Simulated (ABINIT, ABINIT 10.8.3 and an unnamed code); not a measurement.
# Excitons of CaH2O2 (C2): kernels and approximations

Aim: the absorption spectrum of CaH2O2 (C2) with electron-hole interaction, and what each part of the kernel does.

Calculated with ABINIT 10.8.3 and the unnamed code; LDA and many-body steps on it, plane waves.

### Step 1. Starting point

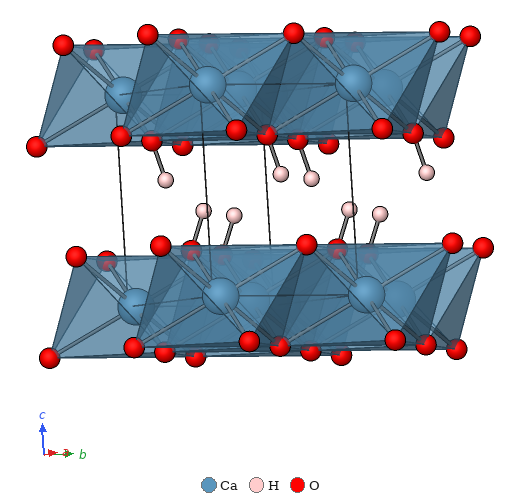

The starting structure, seen slightly off an axis (calcium blue, hydrogen pink, oxygen red). 1×2×1 cells are drawn. This picture shows the conventional cell, with its axes. Some periodic images of atoms are drawn too.

The cell and positions are those that the Materials Project relaxed with its own functionals (PBE, PBE+U or r2SCAN), kept fixed.

### Step 2. Empty states on the mesh, 4×4×2 mesh, 43 bands

This step: ABINIT 10.8.3; DFT, LDA, plane waves, norm-conserving pseudopotentials.

The sums over transitions need many empty states on a uniform mesh; this step solves for them.

run.abi

```
acell 3*1.0 Angstrom
rprim 
  3.158491000000 -1.795717000000 0.000000000000
  3.158491000000 1.795717000000 -0.000000000000
  -0.632559000000 -0.000000000000 4.971124000000
ntypat 3
znucl 20 1 8
natom 5
typat 1 2 2 3 3
xred 
  0.945035000000 0.054965000000 0.000000000000
  0.146910000000 0.430865000000 0.583473000000
  0.569135000000 0.853090000000 0.416527000000
  0.254064000000 0.361237000000 0.769702000000
  0.638763000000 0.745936000000 0.230298000000
pp_dirpath "pseudos"
pseudos "Ca.upf, H.upf, O.upf"
ecut 36
ngkpt 4 4 2
nshiftk 1
shiftk 0 0 0
kptopt 1
chksymbreak 0
iscf -2
irdden 1
istwfk *1
nband 43
nbdbuf 4
tolwfr 1e-09
nstep 60
prtvol 0
indata_prefix "in"
outdata_prefix "out"
tmpdata_prefix "tmp"
```

Started as:

```sh
OMP_NUM_THREADS=1 mpirun -n 4 abinit run.abi > log
```

Numbers of over 12 decimals in the logs are rounded to 6 here.

Log:

```text
.Version 10.8.3 of ABINIT. v10.8.2 released Aug 2026.

 Symmetries : space group C2 (#  5); Bravais mC (1-face-center monocl.)
[... echo of the input left out ...]
== DATASET  1 ==================================================================
-   mpi_nproc: 4, omp_nthreads: 1 (-1 if OMP is not activated)

--- !DatasetInfo
iteration_state: {dtset: 1, }
dimensions: {natom: 5, nkpt: 14, mband: 43, nsppol: 1, nspinor: 1, nspden: 1, mpw: 3966, }
cutoff_energies: {ecut:  36.0, pawecutdg:  -1.0, }
[...]
0.67262    0.69432    0.74473    0.79549    0.81395    0.82087    0.87019    0.89490
   0.97456    0.98796    0.99538    1.03339    1.03364    1.09302    1.14636    1.15565
   1.20255    1.29392    1.33079
 prteigrs : prtvol=0 or 1, do not print more k-points.

== END DATASET(S) ==============================================================
================================================================================

 -outvars: echo values of variables after computation  --------
            nband          43
             nkpt          14
          spgroup           5
 [... the other variables as echoed above ...]

 Calculation completed.
```

The job ended after 10 s (4 MPI ranks of Intel Xeon 6975P-C (Granite Rapids), shared host; peak memory 0.33 GiB; 40 s of CPU time).

Numbers from this step:

```yaml
gap: 3.933 eV
k_of_the_valence_top: 0, 0, 0.5
k_of_the_conduction_bottom: 0, 0, 0
least_direct_gap: 3.987 eV
k_points_computed: 14
lowest_point_of_the_top_converged_band_above_the_valence_top: 30.02 eV
```

On this mesh the gap is 3.933 eV.

The density comes from a self-consistent run that is not shown.

### Step 3. Screening, 4×4×2 mesh, 39 bands, screening to 98 eV

The RPA dielectric matrix is built and inverted for each q.

This step: RPA screening on LDA, plane waves, norm-conserving pseudopotentials.

Edit run.abi of step 2 so:

```diff
@@ -23,10 +23,11 @@
 chksymbreak 0
-iscf -2
-irdden 1
 istwfk *1
-nband 43
-nbdbuf 4
-tolwfr 1e-09
-nstep 60
-prtvol 0
+occopt 1
+irdwfk 1
+optdriver 3
+nband 39
+ecuteps 3.6
+inclvkb 2
+awtr 1
+symchi 1
 indata_prefix "in"
```

Log:

```text
.Version 10.8.3 of ABINIT. v10.8.2 released Aug 2026.

 Symmetries : space group C2 (#  5); Bravais mC (1-face-center monocl.)
[... echo of the input left out ...]
== DATASET  1 ==================================================================
-   mpi_nproc: 4, omp_nthreads: 1 (-1 if OMP is not activated)

--- !DatasetInfo
iteration_state: {dtset: 1, }
dimensions: {natom: 5, nkpt: 14, mband: 39, nsppol: 1, nspinor: 1, nspden: 1, mpw: 3966, }
cutoff_energies: {ecut:  36.0, pawecutdg:  -1.0, }
[...]
--------------------------------------------------------------------------------
[... chi0 elements left out ...]
 For q-point:  0.000010 0.000020 0.000030
  dielectric constant =   2.5932
  dielectric constant without local fields =   2.8327

  Average fulfillment of the sum rule on Im[epsilon] for q-point    1 :     37.62  [%]
[... wings left out ...]
  q-point number  2        q = ( 0.250000, 0.000000, 0.000000) [r.l.u.]
--------------------------------------------------------------------------------
[... chi0 elements left out ...]
  Average fulfillment of the sum rule on Im[epsilon] for q-point    2 :     51.47  [%]

 [... 12 further q-points ...]
```

It took 9.3 s on 4 MPI ranks; peak memory 0.81 GiB; 36 s of CPU time.

Numbers from this step:

* ε∞ with local fields, on this mesh, along the program's q direction: 2.593
* the same without local fields: 2.833
* plasma frequency: 24.22 eV
* plane waves in the screening matrix: 115

Local fields lower ε∞ by 8 %. On a Γ-centred mesh this coarse the value itself is usually too large, while a short band sum pulls it down.

### Step 4. Self-energy, 4×4×2 mesh, 39 bands, screening to 98 eV

The self-energy is evaluated for the states that the input lists, and the levels follow from it, in one-shot runs by the linearised quasiparticle equation.

This step: G0W0 on LDA, plane waves, norm-conserving pseudopotentials.

Edit run.abi of step 3 so:

```diff
@@ -26,8 +26,17 @@
 irdwfk 1
-optdriver 3
+optdriver 4
 nband 39
+gwcalctyp 0
+ecutsigx 36
+symsigma 1
+nkptgw 2
+kptgw 
+  0.0000000000 0.0000000000 0.5000000000
+  0.0000000000 0.0000000000 0.0000000000
+bdgw 
+  11 14
+  11 14
 ecuteps 3.6
-inclvkb 2
-awtr 1
-symchi 1
+irdscr 1
+ppmodel 1
 indata_prefix "in"
```

Log:

```text
.Version 10.8.3 of ABINIT. v10.8.2 released Aug 2026.

 Symmetries : space group C2 (#  5); Bravais mC (1-face-center monocl.)
[... echo of the input left out ...]
== DATASET  1 ==================================================================
-   mpi_nproc: 4, omp_nthreads: 1 (-1 if OMP is not activated)

--- !DatasetInfo
iteration_state: {dtset: 1, }
dimensions: {natom: 5, nkpt: 14, mband: 39, nsppol: 1, nspinor: 1, nspden: 1, mpw: 3966, }
cutoff_energies: {ecut:  36.0, pawecutdg:  -1.0, }
[...]
Band     E0 <VxcDFT>   SigX SigC(E0)      Z dSigC/dE  Sig(E)    E-E0       E
[...]
13   4.364 -10.110  -5.481  -2.729   0.863  -0.159  -8.470   1.640   6.004
       14   7.913 -14.283  -7.085  -3.273   0.850  -0.177 -10.948   3.336  11.249

== END DATASET(S) ==============================================================
================================================================================

 -outvars: echo values of variables after computation  --------
           etotal      0.0000000000E+00
            nband          39
             nkpt          14
          spgroup           5
 [... the other variables as echoed above ...]

 Calculation completed.
```

Run time: 3 s. Hardware: 4 MPI ranks; peak memory 0.18 GiB.

Numbers from this step:

- G0W0 gap on the points computed: 6.592 eV
- starting gap on the mesh: 3.933 eV
- k of the valence top: 0, 0, 0.5
- k of the conduction bottom: 0, 0, 0
- least direct G0W0 gap on the computed points: 6.603 eV

The gap on the mesh goes from 3.93 eV to 6.59 eV, a correction of +2.66 eV.

The gap opens by 2.659 eV; the next steps shift the empty bands rigidly by 2.659 eV.

### Step 5. Excitons

Optical absorption needs the electron-hole interaction, solved here in a basis of vertical transitions on the mesh.

This step: Bethe-Salpeter equation on LDA with a scissors shift, plane waves, norm-conserving pseudopotentials.

Edit run.abi of step 4 so:

```diff
@@ -26,17 +26,17 @@
 irdwfk 1
-optdriver 4
-nband 39
-gwcalctyp 0
-ecutsigx 36
-symsigma 1
-nkptgw 2
-kptgw 
-  0.0000000000 0.0000000000 0.5000000000
-  0.0000000000 0.0000000000 0.0000000000
-bdgw 
-  11 14
-  11 14
+optdriver 99
+bs_calctype 1
+mbpt_sciss 2.659 eV
+bs_loband 7
+nband 17
+bs_exchange_term 1
+bs_coulomb_term 11
+bs_coupling 0
+bs_algorithm 1
+bs_freq_mesh 0 13 0.1 eV
+zcut 0.15 eV
 ecuteps 3.6
+ecutwfn 18
+inclvkb 2
 irdscr 1
-ppmodel 1
 indata_prefix "in"
```

Log:

```text
.Version 10.8.3 of ABINIT. v10.8.2 released Aug 2026.

 Symmetries : space group C2 (#  5); Bravais mC (1-face-center monocl.)
[... echo of the input left out ...]
== DATASET  1 ==================================================================
-   mpi_nproc: 4, omp_nthreads: 1 (-1 if OMP is not activated)

--- !DatasetInfo
iteration_state: {dtset: 1, }
dimensions: {natom: 5, nkpt: 14, mband: 17, nsppol: 1, nspinor: 1, nspden: 1, mpw: 1412, }
cutoff_energies: {ecut:  18.0, pawecutdg:  -1.0, }
electrons: {nelect:   2.40000000E+01, charge:   0.00000000E+00, occopt:   1.00000000E+00, tsmear:   1.00000000E-02, }

 Exciton: Calculation of dielectric properties by solving the Bethe-Salpeter equation
 in frequency domain and reciprocal space on a transitions basis set.
 Based on a program developed by L. Reining, V. Olevano, F. Sottile,
 S. Albrecht, and G. Onida. Incorporated in ABINIT by M. Giantomassi.

.Using double precision arithmetic ; gwpc =  8

[... cell and pseudopotentials left out ...]
--------------------------------------------------------------------------------

 ==== K-mesh for the wavefunctions ====
 Number of points in the irreducible wedge :    14
[... list of points left out ...]
 Together with  2 symmetry operations and time-reversal symmetry
 yields    32 points in the full Brillouin Zone.

 ==== Q-mesh for the screening function ====
 Number of points in the irreducible wedge :    14
[... list of points left out ...]
 Together with  2 symmetry operations and time-reversal symmetry
 yields    32 points in the full Brillouin Zone.

 vcoul_init : cutoff-mode = AUXILIARY_FUNCTION
 q-points for optical limit:   1
     1)      0.000010    0.000020    0.000030
 setmesh: FFT mesh size selected  =    20x   20x   25
          total number of points  =        10000

 ==== Fundamental parameters for the solution of the Bethe-Salpeter equation: ====
 Algorithm: Direct diagonalization.
 Dimension of the v, W matrices,  npweps  = 115
 Cutoff for the wavefunctions,    npwwfn  = 1399
 Number of k-points in the IBZ,   nkibz   = 14
 Highest empty band included,     nband   = 17
 === Spin UP ===
 Number of resonant transitions          960
 Lowest occupied state                   7
 Highest occupied state                  12
 Lowest unoccupied state                 13
 Highest unoccupied state                17
 Minimum frequency [eV]           Emin    =   0.00
 Maximum frequency [eV]           Emax    =  13.00
 Frequency step [eV]              dE      =   0.10
 Lorentzian broadening [eV]       eta     =   0.15
 RPA L0 with KS energies and KS wavefunctions
 Scissors operator energy [eV] =          2.66
 Local fields effects (v term) included
 Excitonic effects (W term) included
 Full W_GG' included
 W is read from an external SCR file
 Resonant-only calculation (Hermitian case)

 Calculating epsilon_Macro(q-->0,w), along the following directions:
 q = (  0.937155  0.000000  0.000000) [r.l.u.]
 q = (  0.000000  0.937155  0.000000) [r.l.u.]
 q = (  0.000000  0.000000  1.495112) [r.l.u.]
 q = (  0.949945  0.949945 -0.190248) [r.l.u.]
 q = ( -0.540079  0.540079  0.000000) [r.l.u.]
 q = (  0.000000  0.000000  1.495112) [r.l.u.]
 Number of electrons calculated from density =   23.9800; Expected =   24.0000
 average of density, n =  0.063016
 r_s =    1.5589
 omega_plasma =   24.2148 [eV]

. Writing resonant excitonic Hamiltonian on file out_BSR; file size=   0.01 [Gb].
 Direct diagonalization of the resonant excitonic Hamiltonian, Matrix size= 960
. Using LAPACK sequential version.
 Excitonic eigenvalues in eV up to n=   32
   5.32005   5.33885   6.07130   6.10837   6.68956   6.72983   6.73792   6.89866
   6.94604   7.02176   7.06342   7.14033   7.20476   7.31811   7.34260   7.38764
   7.44027   7.48991   7.52230   7.57628   7.60439   7.61182   7.61994   7.63634
   7.64420   7.65775   7.68168   7.70612   7.71464   7.72636   7.73465   7.74837

 First excitonic eigenvalue=    5.32 [eV]
 Last  excitonic eigenvalue=   15.90 [eV]

 GW  direct gap       6.65  0.00 [eV]
 EXC direct gap       5.32  0.00 [eV]
 EXC binding energy   1.33  0.00 [eV]

 Excitonic eigenvalues up to the GW energy gap [eV]
  1 (  5.32  0.00)
  2 (  5.34  0.00)
  3 (  6.07  0.00)
  4 (  6.11  0.00)

 Macroscopic dielectric function:
 omega [eV] <KS_RPA_nlf>  <GW_RPA_nlf>  <BSE>
   0.0000   2.0835   0.0000   1.8019   0.0000   2.0203   0.0000
   0.1000   2.0838   0.0007   1.8020   0.0002   2.0205   0.0005
   0.2000   2.0844   0.0013   1.8022   0.0005   2.0210   0.0010
   0.3000   2.0855   0.0020   1.8026   0.0007   2.0219   0.0016
   0.4000   2.0870   0.0026   1.8032   0.0009   2.0231   0.0021
   0.5000   2.0890   0.0033   1.8039   0.0012   2.0246   0.0026
   0.6000   2.0914   0.0040   1.8047   0.0014   2.0266   0.0032
   0.7000   2.0944   0.0047   1.8057   0.0016   2.0289   0.0037
   0.8000   2.0977   0.0054   1.8069   0.0019   2.0315   0.0043
   0.9000   2.1016   0.0062   1.8083   0.0021   2.0346   0.0049

 Writing KS-RPA macroscopic dielectric function without local fields to file: out_RPA_NLF_MDF
 Writing GW-RPA macroscopic dielectric function without local fields to file: out_GW_NLF_MDF
 Writing EXC Macroscopic dielectric function to file: out_EXC_MDF

== END DATASET(S) ==============================================================
================================================================================

 -outvars: echo values of variables after computation  --------
           etotal      0.0000000000E+00
            nband          17
             nkpt          14
          spgroup           5
 [... the other variables as echoed above ...]

 Calculation completed.
```

The job ended after 12 s (4 MPI ranks; peak memory 0.42 GiB; 45 s of CPU time).

Numbers from this step:

| Property | Result |
| --- | --- |
| direct gap of the transition levels | 6.646 eV |
| transitions in the window | 960 |
| first strong exciton (over a fiftieth of the strongest listed) | 5.320 eV |
| lowest state | 5.320 eV |
| binding of the lowest state below the direct gap | 1.326 eV |
| Coulomb term of one mesh cell | 1.295 eV |

The binding is 1.0 times the screened Coulomb term of one mesh cell (1.30 eV), so it is not shown settled.

The lowest state lies at 5.320 eV, 1.326 eV under the direct gap.

Lines within 3 meV are set at the lowest of them, and the highest group, which the list may cut short, is left out; lines within 3 meV are set at the lowest of them, and the highest group, which the list may cut short, is left out. Exciton lines, with heights relative to the strongest:

```csv
position (eV),"oscillator strength, relative"
5.320,100
5.339,90
6.071,0.5
6.108,23
6.690,100
6.730,74
6.738,56
6.899,3.5
6.946,1.5
7.022,0.4
7.063,0.5
7.140,1.0
7.205,0.4
7.318,0.7
```

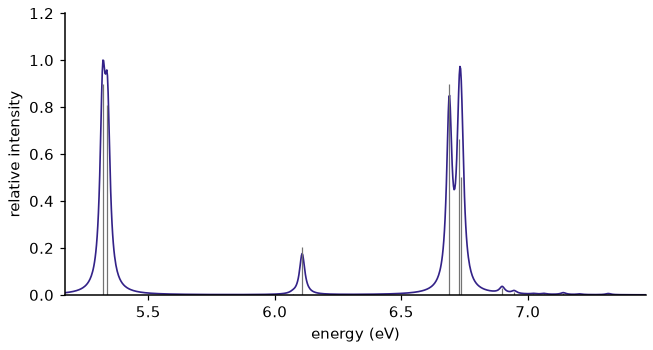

The exciton spectrum, broadened with Lorentzians of width 0.025 eV; bars mark the lines.

The ε₂ has structure finer than the step of the table below, so its rows give means over 0.5 eV, whole bins alone (the curve runs from 0 to 13 eV). Peaks (eV: height): BSE 5.30: 2.67, 6.70: 3.39, 8.20: 2.91, 9.90: 1.93; no electron-hole interaction 6.70: 1.03, 8.30: 1.68, 9.30: 2.44, 10.50: 2.81, 11.80: 2.30; Kohn-Sham, no shift 4.00: 1.11, 5.60: 1.79, 6.60: 2.42, 7.80: 2.83, 9.10: 2.31, 10.30: 2.11.

Mean over the three Cartesian directions of q; broadening 0.15 eV; transition window only. Limits: finite bands, cutoff and mesh; coarse k mesh; exciton not shown settled in the k mesh. ε₂ against photon energy; means over each step:

```csv
photon energy (eV),BSE,no electron-hole interaction,"Kohn-Sham, no shift"
0.5,0.00261,0.00115,0.00330
1.0,0.00540,0.00235,0.00692
1.5,0.00860,0.00364,0.0113
2.0,0.0125,0.00506,0.0173
2.5,0.0177,0.00674,0.0268
3.0,0.0251,0.00873,0.0478
3.5,0.0373,0.0112,0.150
4.0,0.0615,0.0145,0.694
4.5,0.133,0.0191,0.217
5.0,0.773,0.0267,0.278
5.5,1.45,0.0418,1.12
6.0,0.556,0.0940,0.946
6.5,1.65,0.592,1.96
7.0,1.44,0.340,2.07
7.5,1.58,0.235,2.32
8.0,2.63,0.778,2.60
8.5,2.46,1.04,2.16
9.0,1.68,1.57,1.98
9.5,1.76,2.17,1.70
10.0,1.79,2.16,1.70
10.5,1.52,2.64,1.65
11.0,1.42,2.38,1.22
11.5,1.56,1.85,1.25
12.0,1.11,1.90,0.807
12.5,0.871,1.59,0.483
```

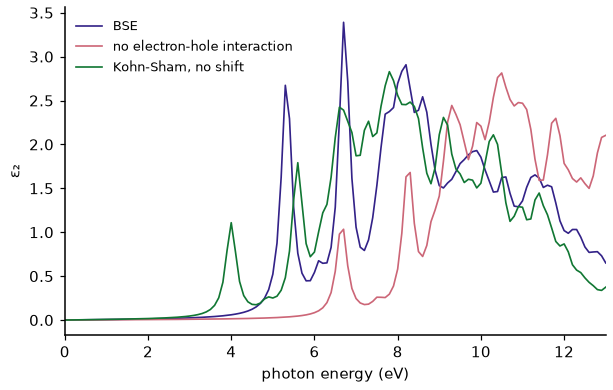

ε₂ against photon energy.

### Step 6. Triplet (no exchange term)

Edit run.abi of step 5 so:

```diff
@@ -29,5 +29,5 @@
 mbpt_sciss 2.659 eV
-bs_loband 7
-nband 17
-bs_exchange_term 1
+bs_loband 9
+nband 14
+bs_exchange_term 0
 bs_coulomb_term 11
@@ -35,3 +35,3 @@
 bs_algorithm 1
-bs_freq_mesh 0 13 0.1 eV
+bs_freq_mesh 0 11 0.1 eV
 zcut 0.15 eV
```

Log:

```text
.Version 10.8.3 of ABINIT. v10.8.2 released Aug 2026.

 Symmetries : space group C2 (#  5); Bravais mC (1-face-center monocl.)
[... echo of the input left out ...]
== DATASET  1 ==================================================================
-   mpi_nproc: 4, omp_nthreads: 1 (-1 if OMP is not activated)

--- !DatasetInfo
iteration_state: {dtset: 1, }
dimensions: {natom: 5, nkpt: 14, mband: 14, nsppol: 1, nspinor: 1, nspden: 1, mpw: 1412, }
cutoff_energies: {ecut:  18.0, pawecutdg:  -1.0, }
electrons: {nelect:   2.40000000E+01, charge:   0.00000000E+00, occopt:   1.00000000E+00, tsmear:   1.00000000E-02, }

 Exciton: Calculation of dielectric properties by solving the Bethe-Salpeter equation
 in frequency domain and reciprocal space on a transitions basis set.
 Based on a program developed by L. Reining, V. Olevano, F. Sottile,
 S. Albrecht, and G. Onida. Incorporated in ABINIT by M. Giantomassi.

.Using double precision arithmetic ; gwpc =  8

[... cell and pseudopotentials left out ...]
--------------------------------------------------------------------------------

 ==== K-mesh for the wavefunctions ====
 Number of points in the irreducible wedge :    14
[... list of points left out ...]
 Together with  2 symmetry operations and time-reversal symmetry
 yields    32 points in the full Brillouin Zone.

 ==== Q-mesh for the screening function ====
 Number of points in the irreducible wedge :    14
[... list of points left out ...]
 Together with  2 symmetry operations and time-reversal symmetry
 yields    32 points in the full Brillouin Zone.

 vcoul_init : cutoff-mode = AUXILIARY_FUNCTION
 q-points for optical limit:   1
     1)      0.000010    0.000020    0.000030
 setmesh: FFT mesh size selected  =    20x   20x   25
[...]
Number of electrons calculated from density =   23.9800; Expected =   24.0000
 average of density, n =  0.063016
 r_s =    1.5589
 omega_plasma =   24.2148 [eV]

. Writing resonant excitonic Hamiltonian on file out_BSR; file size=   0.00 [Gb].
 Direct diagonalization of the resonant excitonic Hamiltonian, Matrix size= 256
. Using LAPACK sequential version.
 Excitonic eigenvalues in eV up to n=   32
   5.30060   5.32472   6.04567   6.06866   6.68583   6.72661   6.73551   6.88927
   6.95429   7.02584   7.06699   7.14586   7.21113   7.30482   7.34215   7.41048
   7.44486   7.47199   7.50412   7.54102   7.55483   7.60871   7.61502   7.63839
   7.64773   7.67883   7.69120   7.70454   7.72075   7.73485   7.74526   7.76398

 First excitonic eigenvalue=    5.30 [eV]
 Last  excitonic eigenvalue=   10.51 [eV]

 GW  direct gap       6.65  0.00 [eV]
 EXC direct gap       5.30  0.00 [eV]
 EXC binding energy   1.35  0.00 [eV]

 Excitonic eigenvalues up to the GW energy gap [eV]
  1 (  5.30  0.00)
  2 (  5.32  0.00)
  3 (  6.05  0.00)
  4 (  6.07  0.00)

 Macroscopic dielectric function:
 omega [eV] <KS_RPA_nlf>  <GW_RPA_nlf>  <BSE>
   0.0000   1.5899   0.0000   1.4147   0.0000   1.5376   0.0000
   0.1000   1.5901   0.0005   1.4148   0.0002   1.5377   0.0004
   0.2000   1.5906   0.0010   1.4150   0.0003   1.5380   0.0007
[...]
0.8000   1.6006   0.0041   1.4181   0.0013   1.5453   0.0030
   0.9000   1.6035   0.0047   1.4190   0.0014   1.5474   0.0034

 Writing KS-RPA macroscopic dielectric function without local fields to file: out_RPA_NLF_MDF
 Writing GW-RPA macroscopic dielectric function without local fields to file: out_GW_NLF_MDF
 Writing EXC Macroscopic dielectric function to file: out_EXC_MDF

== END DATASET(S) ==============================================================
================================================================================

 -outvars: echo values of variables after computation  --------
           etotal      0.0000000000E+00
            nband          14
             nkpt          14
          spgroup           5
 [... the other variables as echoed above ...]

 Calculation completed.
```

It took 2.9 s on 4 MPI ranks; peak memory 0.1 GiB.

The lowest triplet lies at 5.301 eV; without spin-orbit coupling triplets are dark, so no spectrum is read.

(Continued in part 2 of 3.)

[Paths, hosts, dates, memory and timing lines, banners, echoed tables and standing remarks are left out of the program output.]

[Logs are printed without paths, hosts, clocks, repeated set-up lines and the standing remarks that a program may print on its own settings, such as how far it seeks lower states.]

[Runs of the session that timed out or met a known fault of the program may be left out.]

[Hosts, paths, dates, database ids (printed as entryN), source tags and the programs' standing remarks are cut or masked in the printed files.]

[G0W0 gaps are taken among the corrected bands and points alone; a level outside them can change the order at an edge.]

[Where the unnamed code stands beside ABINIT at settings called matched, ABINIT's density can come from a denser mesh and the files from another edition; pairs whose starting gaps differed by over 0.03 eV were left out, so agreement reads better than it is.]
